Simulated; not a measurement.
# Cooling Bi7.4O65.4Te27.2 (162 atoms) from the melt by DFT dynamics

What local order forms when Bi7.4O65.4Te27.2 (162 atoms) is quenched by DFT dynamics?

Program: an electronic-structure code. Level of theory: Kohn-Sham DFT, PBE+D3(BJ), PAW (set soft_2, large core), plane waves. Results are calculated unless marked as measured.

**What experiment says.** The density of a melt-quenched bismuth tellurite glass with 12 mol% Bi2O3 was measured by immersion in water (“Optical Properties of Bismuth Tellurite Based Glass”, 2012, PMC3344235): density 6.03 g/cm³; optical gap 2.7 eV (by UV-Vis absorption, indirect gap).

### 1. Starting point

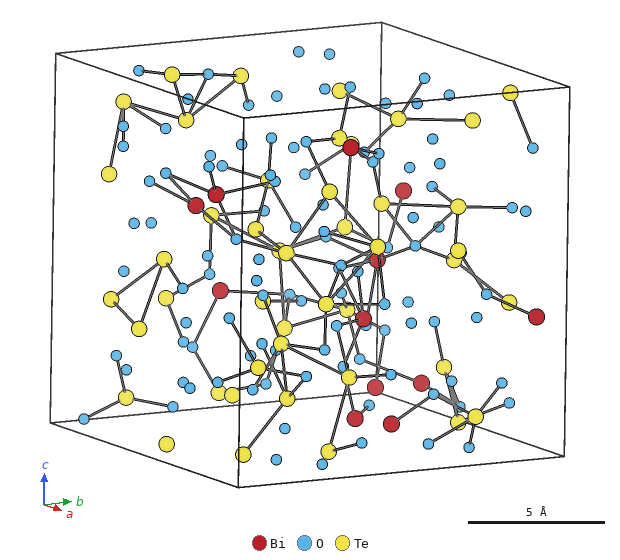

Start, viewed slightly off an axis; bismuth red, oxygen blue, tellurium yellow. Bonds to atoms that aren't drawn are left out. Some periodic images of atoms are drawn too.

The cell holds 162 atoms: 12 Bi, 106 O and 44 Te. Its edges and angles: a = 13.931 Å, b = 13.931 Å, c = 13.931 Å, α = 90.0°, β = 90.0°, γ = 90.0°. 162 atoms (12 Bi, 106 O, 44 Te) packed at random in a cube at 6.03 g/cm³ and pushed apart as soft spheres, cations and anions kept from their own kind; a start for melting by ab initio MD, not an equilibrated structure. The starting density is a measured one.

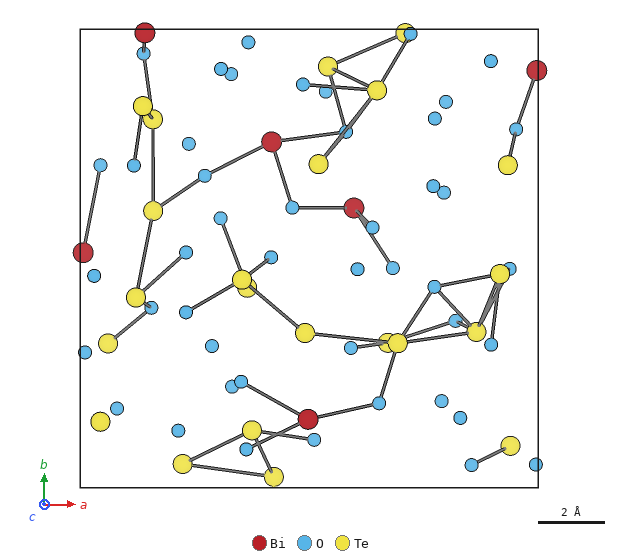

A slice 6 Å thick through the middle of the cell. Bonds to atoms that aren't drawn are left out.

Before any run, some limits are plain. Sampling is at Γ alone, for a cell whose shortest periodic width is 14 Å. The levels lack spin–orbit coupling, which is large for the heavy elements here.

### 2. Single point at the start

The forces at the start show how far the geometry lies from a minimum of this functional.

The input, input.yaml:

```yaml
crystal:
  lattice:
    - [13.9311, 0.0, 0.0]
    - [0.0, 13.9311, 0.0]
    - [0.0, 0.0, 13.9311]
  atoms:
    - { symbol: Bi, position: [0.49754, 0.14896, 0.66287] }
    - { symbol: Bi, position: [0.41798, 0.75453, 0.45129] }
    - { symbol: Bi, position: [0.10316, 0.93723, 0.03538] }
    - { symbol: Bi, position: [0.99671, 0.91028, 0.38475] }
    - { symbol: Bi, position: [0.94578, 0.36197, 0.8801] }
    - { symbol: Bi, position: [0.71856, 0.63084, 0.06998] }
    - { symbol: Bi, position: [0.68598, 0.10123, 0.72936] }
    - { symbol: Bi, position: [0.30214, 0.96333, 0.0794] }
    - { symbol: Bi, position: [0.14131, 0.99254, 0.56952] }
    - { symbol: Bi, position: [0.51439, 0.63783, 0.04817] }
    - { symbol: Bi, position: [0.5975, 0.6102, 0.33522] }
    - { symbol: Bi, position: [0.00658, 0.51269, 0.31621] }
    - { symbol: O, position: [0.14121, 0.66442, 0.9733] }
    - { symbol: O, position: [0.5648, 0.65125, 0.75045] }
    - { symbol: O, position: [0.2092, 0.09035, 0.77776] }
    - { symbol: O, position: [0.56842, 0.39116, 0.05148] }
    - { symbol: O, position: [0.87203, 0.45155, 0.06046] }
    - { symbol: O, position: [0.54758, 0.81617, 0.96006] }
    - { symbol: O, position: [0.16361, 0.31062, 0.2217] }
    - { symbol: O, position: [0.11732, 0.70291, 0.63477] }
    - { symbol: O, position: [0.27199, 0.68057, 0.4945] }
    - { symbol: O, position: [0.95563, 0.22997, 0.27357] }
    - { symbol: O, position: [0.30758, 0.91378, 0.66826] }
    - { symbol: O, position: [0.253, 0.80092, 0.14988] }
    - { symbol: O, position: [0.40353, 0.59428, 0.92447] }
    - { symbol: O, position: [0.1227, 0.95216, 0.19254] }
    - { symbol: O, position: [0.35136, 0.23102, 0.63488] }
    - { symbol: O, position: [0.22733, 0.6036, 0.73449] }
    - { symbol: O, position: [0.87873, 0.53435, 0.23974] }
    - { symbol: O, position: [0.13852, 0.94723, 0.41919] }
    - { symbol: O, position: [0.9179, 0.1321, 0.81996] }
    - { symbol: O, position: [0.44117, 0.15069, 0.17417] }
    [... 124 atom lines left out ...]
    - { symbol: Te, position: [0.58839, 0.53324, 0.82863] }
    - { symbol: Te, position: [0.38642, 0.3339, 0.11471] }
    - { symbol: Te, position: [0.64802, 0.86705, 0.62565] }
    - { symbol: Te, position: [0.73199, 0.43163, 0.01407] }
    - { symbol: Te, position: [0.70979, 0.99192, 0.36673] }
    - { symbol: Te, position: [0.82698, 0.24679, 0.1898] }
kpoints:
  mp_grid: { grid: [1, 1, 1] }
hamiltonian:
  xc: pbe
  pseudopotentials: { kind: paw, core: large }
  dispersion: d3bj
scf:
  occupations: { method: fermi_dirac, width: 0.155 }
output:
  forces: true
```

Run with:

```
$ dft run input.yaml --threads 32 --pin off --max-ram 92160MiB --backend cuda --events-out ev --progress --plain --runs-dir out --max-vram 78GiB
```

Numbers of over 12 decimals in the logs are rounded to 6 here.

Output:

```text
band count auto-derived: 719 (N_el = 1080.0; filled up to band 540; 702 by the electrons, moments and atoms)
Engine: dft, aarch64-unknown-linux-gnu
Pseudopotentials: kind: paw
Pseudopotential: Bi, paw, valence charge 15, recommended cutoff 420 eV (normal), Bi.paw
Pseudopotential: O, paw, valence charge 6, recommended cutoff 420 eV (normal), O.paw
Pseudopotential: Te, paw, valence charge 6, recommended cutoff 420 eV (normal), Te.paw#standard-large-core
[... 5 lines on functional and potentials left out ...]
device memory: the entry about to start is reckoned to put 7.0 GiB on a device that reports 179.6 GiB free (of which the cap on the GPU budget leaves the run 78.0 GiB)
GPU FFT provider: cuFFT
GPU libraries: cuBLAS 13.8.1, cuFFT 12.4.0, cuSOLVER 12.3.2
GPU matrix products: emulated (plane waves: as basis.precision tells), large ones in fixed point in workspaces of 1.00 GiB
Crystal: 162 atoms, lattice volume = 2703.686 Å³
Basis set: ecut = 420 eV, 52635 PW (Γ), exchange–correlation on 192×192×192 points (8 copies of the dense FFT grid, shifted against one another)
Bands: 719, of which v1, the nominal top of the filled ones, is band 540 counted from 1 (539 counted from 0)
Symmetry: 1 space group operations
Space group: P1 (ITA 1), of the structure as read, at distance tolerance 1.4e-4 Å
k-points: 1
[... 7 lines on functional and potentials left out ...]
Initial density: superposition of atomic densities (chi_scale 0.1, normalization cell), built separately for each of the 4 bonded fragments (scf.initial_density.interfragment_charge_transfer: auto; true builds it for the cell as a whole; a typed value also counts as a typed key of the start: scf.initial_density.chi_scale says what that changes, if anything)
Initial wavefunctions: pseudopotential atomic-orbital guess
GPU buffer pool allocated for 884736 grid points (all kernels)
GPU transforms: local potential and band sums: pruned to the plane-wave sphere, on 96×96×96
Functional: x = pbe(κ = 0.804, μ = 0.219515), c = pbe(β = 0.066725)
SCF iter   1: F=—  HF=-426280.150911 eV  |F-HF|=—  |Δ(HF+E_count)|=         —  Δρ=1.18e-1  dr2=1.17e3  ethr=3.10e-3  ⟨swp⟩=6.0  Hψ=3034  notcnv=0  defer=29
preconditioner: auto → LDOS  [metal: Δε(μ)=0.022 eV  Ē_g=10.342 eV  σ=0.155 eV  W_gap=0.03  n_scr=586 (ndim 8)  ℏωp=22.1 eV  f_vac=0.028  D(μ)=90.26/eV (n_scr^D=690)  β→1.0]
SCF iter   2: F=—  HF=-426295.865371 eV  |F-HF|=—  |Δ(HF+E_count)|=    1.57e1  Δρ=1.45e-1  dr2=1.45e3  ethr=3.10e-3  ⟨swp⟩=5.0  Hψ=2109  notcnv=0  defer=39
SCF iter   3: F=—  HF=-426211.093138 eV  |F-HF|=—  |Δ(HF+E_count)|=    8.48e1  Δρ=5.78e-2  dr2=1.52e2  ethr=3.10e-3  ⟨swp⟩=6.0  Hψ=2723  notcnv=0  defer=43
SCF iter   4: F=—  HF=-426202.012562 eV  |F-HF|=—  |Δ(HF+E_count)|=    9.08e0  Δρ=5.19e-2  dr2=1.49e2  ethr=3.10e-3  ⟨swp⟩=3.0  Hψ=1470  notcnv=0  defer=44
SCF iter   5: F=—  HF=-426198.949479 eV  |F-HF|=—  |Δ(HF+E_count)|=    3.06e0  Δρ=3.14e-2  dr2=5.32e1  ethr=3.10e-3  ⟨swp⟩=2.0  Hψ=1149  notcnv=0  defer=44
SCF iter   6: F=—  HF=-426196.201802 eV  |F-HF|=—  |Δ(HF+E_count)|=    2.75e0  Δρ=1.79e-2  dr2=1.61e1  ethr=3.10e-3  ⟨swp⟩=2.0  Hψ=1114  notcnv=0  defer=44
SCF iter   7: F=—  HF=-426195.989656 eV  |F-HF|=—  |Δ(HF+E_count)|=   2.12e-1  Δρ=1.12e-2  dr2=6.53e0  ethr=1.49e-3  ⟨swp⟩=5.0  Hψ=837  notcnv=0  defer=41
SCF iter   8: F=—  HF=-426195.893837 eV  |F-HF|=—  |Δ(HF+E_count)|=   9.58e-2  Δρ=4.77e-3  dr2=8.32e-1  ethr=6.05e-4  ⟨swp⟩=1.0  Hψ=678  notcnv=0  defer=41
SCF iter   9: F=—  HF=-426195.881876 eV  |F-HF|=—  |Δ(HF+E_count)|=   1.20e-2  Δρ=2.91e-3  dr2=4.18e-1  ethr=7.70e-5  ⟨swp⟩=1.0  Hψ=678  notcnv=0  defer=41
SCF iter  10: F=—  HF=-426195.885404 eV  |F-HF|=—  |Δ(HF+E_count)|=   3.53e-3  Δρ=2.72e-3  dr2=3.95e-1  ethr=3.87e-5  ⟨swp⟩=2.0  Hψ=1050  notcnv=0  defer=41
SCF iter  11: F=—  HF=-426195.880904 eV  |F-HF|=—  |Δ(HF+E_count)|=   4.50e-3  Δρ=7.54e-4  dr2=3.20e-2  ethr=3.65e-5  ⟨swp⟩=1.0  Hψ=678  notcnv=0  defer=41
SCF iter  12: F=—  HF=-426195.874813 eV  |F-HF|=—  |Δ(HF+E_count)|=   6.09e-3  Δρ=1.52e-4  dr2=1.09e-3  ethr=2.96e-6  ⟨swp⟩=1.0  Hψ=678  notcnv=0  defer=41
SCF iter  13: F=—  HF=-426195.874840 eV  |F-HF|=—  |Δ(HF+E_count)|=   2.74e-5  Δρ=5.57e-5  dr2=1.40e-4  ethr=1.01e-7  ⟨swp⟩=2.0  Hψ=679  notcnv=0  defer=41
SCF iter  14: F=—  HF=-426195.879601 eV  |F-HF|=—  |Δ(HF+E_count)|=   4.76e-3  Δρ=1.85e-5  dr2=1.08e-5  ethr=1.29e-8  ⟨swp⟩=2.0  Hψ=1104  notcnv=0  defer=41
SCF iter  15: F=—  HF=-426195.879601 eV  |F-HF|=—  |Δ(HF+E_count)|=   1.98e-7  Δρ=6.67e-6  dr2=1.41e-6  ethr=1.00e-9  ⟨swp⟩=2.0  Hψ=1072  notcnv=0  defer=41
SCF iter  16: F=-426195.879601 eV  HF=-426195.879601 eV  |F-HF|=1.31e-7  |Δ(HF+E_count)|=   2.99e-8  Δρ=2.58e-6  dr2=1.66e-7  ethr=9.26e-11  ⟨swp⟩=3.0  Hψ=1683  notcnv=0
SCF 1 converged in 16 iterations: F = -426195.879601 eV  dr2 = 1.66e-7
  greatest PAW one-centre occupation: 0.992 electrons in one spin orbital (limit 2), on the Bi atom at site 6 (counted from 0), in its partial waves of l = 2
SCF converged after 16 iterations
Free energy (F): -426195.879601 eV
Harris-Foulkes:  -426195.879601 eV  (|F-HF|=1.31e-7)
Internal energy: -426186.221719 eV  (E = F + TS)
E sigma→0 (E₀):  -426191.050660 eV
Entropy (-TS):   -9.657882 eV (-59.617 meV/atom)
Fermi energy:    5.841599 eV
--- Per-component energies (eV) ---
  E_band       = -3137.393819
  E_kinetic    = 24635.426448
  E_local      = -70488.756204  (includes V_loc(G=0)·N_el)
  E_nonlocal   = 13611.766422
  E_hartree    = 25680.335106
  E_xc         = -25011.810712
  E_vxc        = -15089.497942  (∫ρ·V_xc dr)
  E_paw        = -339868.092319  (= ΣΔE_a)
  E_vpaw       = -7167.230387  (= ΣTr[D̂ρ^β])
  E_aug_tail   = 0.236358  (compensation charges beyond the density's cutoff)
  E_ewald      = -54710.481278
  E_disp       = -34.845540  (pairwise vdW)
  E_smearing   = -9.657882  (= −TS)
  E_closure    = -0.000000  (closes the sum)
  Σ components = -426195.879601   (vs F -426195.879601, Δ=0.00e0)
--- Forces (eV/Å), atoms counted from 1 ---
[... 162 lines of forces left out ...]
  max |Σ_I F_I| component: 1.44e-4 eV/Å
```

Run time: 2 s. Hardware: 1 × NVIDIA GB200 with 32 threads of Arm Neoverse V2, shared host; peak memory 1.5 GiB.

That memory is the host's; the program planned up to 7 GiB on the GPU. Forces of this run were stored rounded, and per-atom blocks of the log weren't kept.

The program notes that potentials were chosen by core size.

The run gave:

```
free energy            : -426195.8796 eV
free energy per atom   : -2630.8388 eV/atom
SCF cycles             : 16
r.m.s. force component : 1.576 eV/Å
longest force          : 6.309 eV/Å
Fermi energy           : 5.842 eV
```

The r.m.s. force component of 1.6 eV/Å sets the starting point.

Length of the force by element:

```
element  coordination  atoms  mean length of the force (eV/Å)  spread  least  most
     Bi           all     12                             4.00    1.42   1.55  6.31
      O           all    106                             1.66   0.700  0.335  3.41
     Te           all     44                             3.63    1.23   1.24  6.15
```

### 3. Melting at 1800 K

The random start is held at a high temperature, to make it forget its packing.

input.yaml, as its differences from that of step 2:

```diff
@@ -17 +17,8 @@
   forces: true
+md:
+  timestep: 2
+  n_steps: 300
+  ensemble: nvt_langevin
+  temperature: 1800
+  initial_velocities: maxwell_boltzmann
+  seed: 9409
```

Output:

```text
Warning: md: disabling space-group detection — thermal motion breaks the input geometry's symmetry, so no spatial operation reduces the k-mesh or symmetrises the density; time reversal is kept, so that k and −k are solved as one point where they differ and the mesh holds both, and exact exchange and, on two spinor components, a DFT+U term hold to it where the run has them: [...]
[...]
Crystal: 162 atoms, lattice volume = 2703.686 Å³
Basis set: ecut = 420 eV, 52635 PW (Γ), exchange–correlation on 192×192×192 points (8 copies of the dense FFT grid, shifted against one another)
Bands: 719, of which v1, the nominal top of the filled ones, is band 540 counted from 1 (539 counted from 0)
Symmetry: 1 space group operations
k-points: 1
[...]
SCF iter   1: F=—  HF=-426280.150922 eV  |F-HF|=—  |Δ(HF+E_count)|=         —  Δρ=1.18e-1  dr2=1.17e3  ethr=3.10e-3  ⟨swp⟩=6.0  Hψ=3034  notcnv=0  defer=29
[...]
SCF iter   2: F=—  HF=-426295.865888 eV  |F-HF|=—  |Δ(HF+E_count)|=    1.57e1  Δρ=1.45e-1  dr2=1.45e3  ethr=3.10e-3  ⟨swp⟩=5.0  Hψ=2109  notcnv=0  defer=39
[...]
SCF iter  17: F=-426195.879601 eV  HF=-426195.879601 eV  |F-HF|=3.09e-8  |Δ(HF+E_count)|=   8.03e-9  Δρ=1.08e-6  dr2=3.85e-8  ethr=9.26e-12  ⟨swp⟩=3.0  Hψ=1828  notcnv=0
SCF 1 converged in 17 iterations: F = -426195.879601 eV  dr2 = 3.85e-8
[...]
md step     0: t =     0.00 fs  T =  1788.9 K  F+E_penalty+E_count = -426195.87960118 eV  E_kin = 37.459548 eV  (17 SCF iters)
[... from here on, the SCF cycles and remarks between the steps are left out ...]
md step    20: t =    40.00 fs  T =  3804.1 K  F+E_penalty+E_count = -426256.28017424 eV  E_kin = 79.659247 eV  (13 SCF iters, 3 dispersion substeps)
md step    44: t =    88.00 fs  T =  3433.5 K  F+E_penalty+E_count = -426288.25590983 eV  E_kin = 71.898416 eV  (10 SCF iters, 3 dispersion substeps)
md step    68: t =   136.00 fs  T =  2651.4 K  F+E_penalty+E_count = -426305.33637346 eV  E_kin = 55.520623 eV  (11 SCF iters, 3 dispersion substeps)
md step    92: t =   184.00 fs  T =  2484.6 K  F+E_penalty+E_count = -426319.38636215 eV  E_kin = 52.026895 eV  (10 SCF iters, 3 dispersion substeps)
md step   116: t =   232.00 fs  T =  2408.9 K  F+E_penalty+E_count = -426330.37899688 eV  E_kin = 50.442935 eV  (14 SCF iters, 3 dispersion substeps)
md step   140: t =   280.00 fs  T =  1988.3 K  F+E_penalty+E_count = -426332.69049056 eV  E_kin = 41.635432 eV  (16 SCF iters, 3 dispersion substeps)
md step   164: t =   328.00 fs  T =  2125.5 K  F+E_penalty+E_count = -426342.00439598 eV  E_kin = 44.508682 eV  (13 SCF iters, 3 dispersion substeps)
md step   188: t =   376.00 fs  T =  2054.5 K  F+E_penalty+E_count = -426343.88713745 eV  E_kin = 43.021165 eV  (13 SCF iters, 3 dispersion substeps)
md step   212: t =   424.00 fs  T =  1932.2 K  F+E_penalty+E_count = -426352.43996205 eV  E_kin = 40.461514 eV  (13 SCF iters, 3 dispersion substeps)
md step   232: t =   464.00 fs  T =  1937.9 K  F+E_penalty+E_count = -426353.96503137 eV  E_kin = 40.579669 eV  (13 SCF iters, 3 dispersion substeps)
md step   236: t =   472.00 fs  T =  1882.5 K  F+E_penalty+E_count = -426350.96881200 eV  E_kin = 39.419180 eV  (13 SCF iters, 3 dispersion substeps)
md step   240: t =   480.00 fs  T =  1812.1 K  F+E_penalty+E_count = -426352.49927597 eV  E_kin = 37.944910 eV  (18 SCF iters, 3 dispersion substeps)
md step   244: t =   488.00 fs  T =  1903.0 K  F+E_penalty+E_count = -426353.48361123 eV  E_kin = 39.848890 eV  (16 SCF iters, 3 dispersion substeps)
md step   248: t =   496.00 fs  T =  1828.9 K  F+E_penalty+E_count = -426351.85707808 eV  E_kin = 38.297567 eV  (15 SCF iters, 3 dispersion substeps)
md step   252: t =   504.00 fs  T =  1804.6 K  F+E_penalty+E_count = -426350.42432779 eV  E_kin = 37.789441 eV  (13 SCF iters, 3 dispersion substeps)
md step   256: t =   512.00 fs  T =  1829.2 K  F+E_penalty+E_count = -426350.83151639 eV  E_kin = 38.303577 eV  (13 SCF iters, 3 dispersion substeps)
md step   260: t =   520.00 fs  T =  1808.0 K  F+E_penalty+E_count = -426350.70621569 eV  E_kin = 37.859865 eV  (17 SCF iters, 3 dispersion substeps)
md step   264: t =   528.00 fs  T =  1816.1 K  F+E_penalty+E_count = -426349.41122427 eV  E_kin = 38.028340 eV  (14 SCF iters, 3 dispersion substeps)
md step   268: t =   536.00 fs  T =  1969.1 K  F+E_penalty+E_count = -426351.65490814 eV  E_kin = 41.233481 eV  (13 SCF iters, 3 dispersion substeps)
md step   272: t =   544.00 fs  T =  1962.3 K  F+E_penalty+E_count = -426350.63506317 eV  E_kin = 41.091158 eV  (12 SCF iters, 3 dispersion substeps)
md step   276: t =   552.00 fs  T =  1864.8 K  F+E_penalty+E_count = -426349.71516784 eV  E_kin = 39.048420 eV  (12 SCF iters, 3 dispersion substeps)
md step   280: t =   560.00 fs  T =  1892.9 K  F+E_penalty+E_count = -426349.83705125 eV  E_kin = 39.636748 eV  (17 SCF iters, 3 dispersion substeps)
md step   284: t =   568.00 fs  T =  1801.7 K  F+E_penalty+E_count = -426347.67280380 eV  E_kin = 37.727396 eV  (12 SCF iters, 3 dispersion substeps)
md step   288: t =   576.00 fs  T =  1858.8 K  F+E_penalty+E_count = -426348.66670842 eV  E_kin = 38.924443 eV  (12 SCF iters, 3 dispersion substeps)
md step   292: t =   584.00 fs  T =  2034.7 K  F+E_penalty+E_count = -426351.41893792 eV  E_kin = 42.607467 eV  (11 SCF iters)
md step   296: t =   592.00 fs  T =  2026.7 K  F+E_penalty+E_count = -426352.93873658 eV  E_kin = 42.439640 eV  (12 SCF iters, 3 dispersion substeps)
md step   299: t =   598.00 fs  T =  1962.3 K  F+E_penalty+E_count = -426352.90723878 eV  E_kin = 41.090462 eV  (12 SCF iters, 3 dispersion substeps)
md step   300: t =   600.00 fs  T =  1963.8 K  F+E_penalty+E_count = -426352.64610479 eV  E_kin = 41.122042 eV  (16 SCF iters, 3 dispersion substeps)
SCF converged after 16 iterations
Free energy (F): -426352.646105 eV
[...]
Internal energy: -426351.286023 eV  (E = F + TS)
E sigma→0 (E₀):  -426351.966064 eV
Entropy (-TS):   -1.360082 eV (-8.396 meV/atom)
Fermi energy:    6.422997 eV
[...]
--- Forces (eV/Å), atoms counted from 1 ---
[... 162 lines of forces left out ...]
  max |Σ_I F_I| component: 1.43e-4 eV/Å
--- MD trajectory: 300 steps, t = 0.0 → 600.0 fs ---
  final state: T = 1963.8 K   F+E_penalty+E_count = -426352.64610479 eV   E_kin = 41.122042 eV
```

Run time: 4.7 min. Hardware: 1 × NVIDIA GB200 with 32 threads; peak memory 1.8 GiB.

That memory is the host's.

The program notes that it switched symmetry off.

Rows from the run:

```
time (fs)  T (K)  potential (meV/atom)
      0.0   1789                   0.0
     40.0   3804                -372.8
     80.0   3599                -534.2
    120.0   2998                -639.2
    160.0   2836                -734.8
    200.0   2332                -787.2
    240.0   2421                -847.3
    280.0   1988                -844.5
    320.0   2181                -893.7
    360.0   2159                -919.5
    400.0   2114                -960.2
    440.0   1946                -966.8
    480.0   1812                -966.8
    520.0   1808                -955.7
    560.0   1893                -950.4
    600.0   1964                -967.7
```

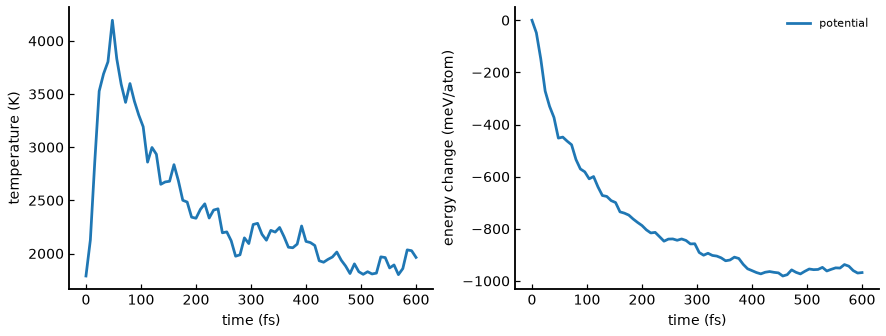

Temperature and energies against time.

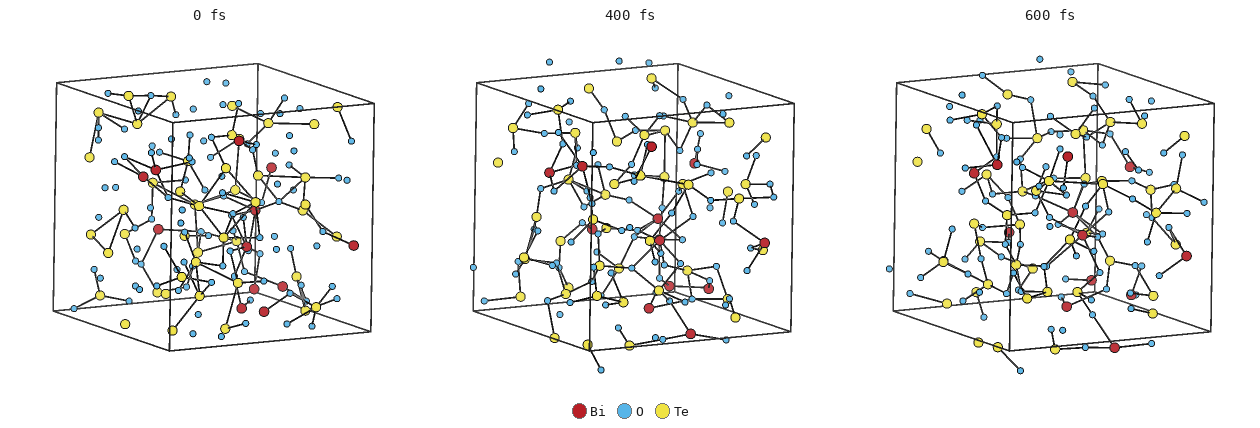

3 frames of the run. Bonds to atoms that aren't drawn are left out.

Mean square displacement from the first frame to the last: Bi 1.3 Å², O 4.8 Å², Te 2.1 Å².

The mean square displacement by time lag:

```
time lag (fs)  Bi (Å²)   O (Å²)  Te (Å²)
            2   1.2e-4  0.00148   1.9e-4
           26   0.0194    0.186   0.0287
           50   0.0644    0.437   0.0906
           76    0.131    0.677    0.176
           88    0.165    0.782    0.219
          112    0.235    0.981    0.303
          138    0.310     1.19    0.391
          162    0.376     1.38    0.466
          188    0.439     1.59    0.542
          212    0.488     1.77    0.610
          224    0.510     1.86    0.643
          250    0.553     2.06    0.713
          274    0.588     2.24    0.776
          300    0.621     2.43    0.841
```

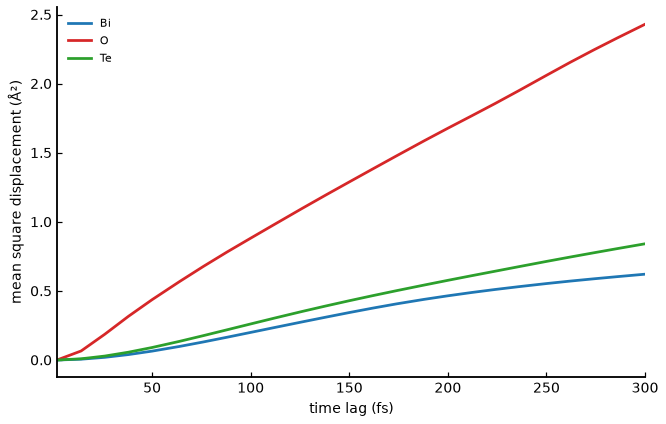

Mean square displacement, plotted against time lag.

Over the second half of 600 fs the temperature averages 2008 K, falling from about 2194 to 1931 K (means over the first and last quarter of that half). From first frame to last O has the largest mean square displacement, 4.8 Å² at the end; the farthest move is 4.37 Å. By the end of the lags followed (0.30 ps), the least mobile element has a mean square displacement of 0.62 Å², too little over such short lags to show that the memory of the start is lost. The run spans 0.60 ps, too short for its means to be equilibrium values.

[end of part 1 of 7]

[Logs are printed without paths, hosts, clocks, repeated set-up lines and the standing remarks that a program may print on its own settings, such as how far it seeks lower states.]

[Hosts, paths, dates, database ids (printed as entryN), source tags and the programs' standing remarks are cut or masked in the printed files.]
